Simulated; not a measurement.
Values are calculated unless marked as measured or tabulated.
Po67+, 17 electrons, occupied as [Ne] 3s2 3p5 (the NIST ground configuration). Code: a radial shooting solver on a logarithmic mesh with Libxc functionals. Model: non-relativistic Kohn-Sham, PBE, spin-polarised, spherical densities, point nucleus; open shells are filled with parallel spins first (spin-orbit coupling, left out, can overturn this in heavy ions); relativity is left out, which matters for an element this heavy.

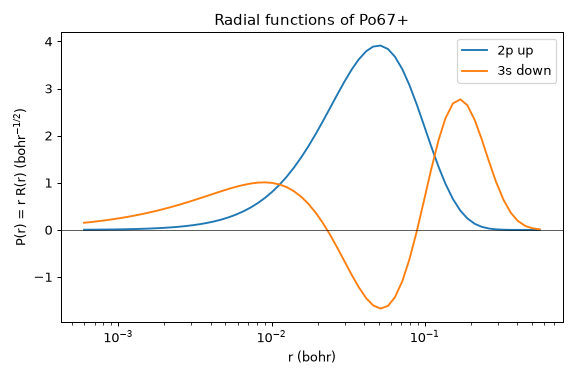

The figure shows P(r) = r R(r) for 2p up, 3s down. 2p up: eigenvalue -18891.7 eV, 0 radial nodes, <r> = 0.0632 bohr, 90 % of the charge inside 0.102 bohr. 3s down: eigenvalue -7893.0 eV, 2 radial nodes at r = 0.0231, 0.0892 bohr, <r> = 0.176 bohr, 90 % of the charge inside 0.255 bohr.

Time and hardware: the run behind this needed 0.08 s of wall time on one thread (processor not recorded).
